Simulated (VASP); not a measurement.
# Electron bands of CdS, by element

Greenockite (CdS) in the hexagonal space group P6₃mc, a = 4.136 Å and c = 6.713 Å. An r²SCAN calculation by VASP (a plane-wave cutoff of 350 eV and 6 × 6 × 4 k-points). The size of the dots shows how much of each state lies on each element, as shares of the weight projected on atoms.

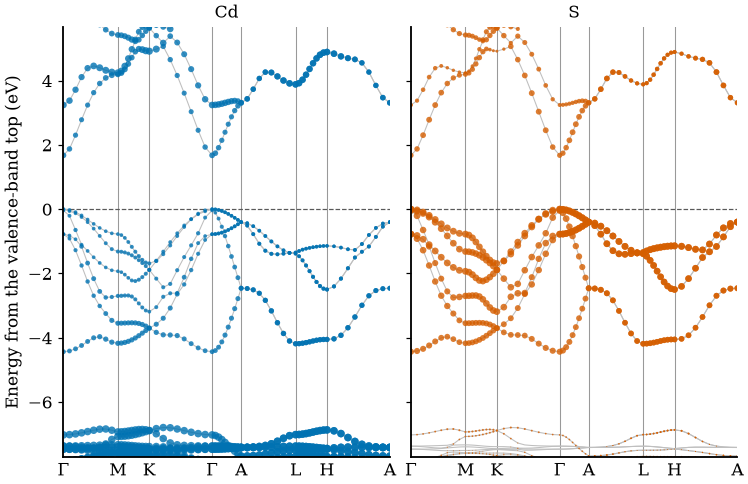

At the valence-band top, at Γ, 78 % of the weight lies on S and 22 % on Cd. At the conduction-band bottom, at Γ, 55 % of the weight lies on Cd and 45 % on S. Both band edges lie at Γ on this path. The gap is 1.68 eV and direct on this path, to within 0.01 eV. The run leaves out spin–orbit coupling, which splits some of these bands by up to a few tenths of an eV.

Run time: 85 s on 8 MPI ranks of Intel Xeon Platinum 8488C (Sapphire Rapids), shared host (VASP, SCF and bands, r2SCAN, CdS, 4 atoms, k-mesh 6×6×4, cutoff 350 eV).
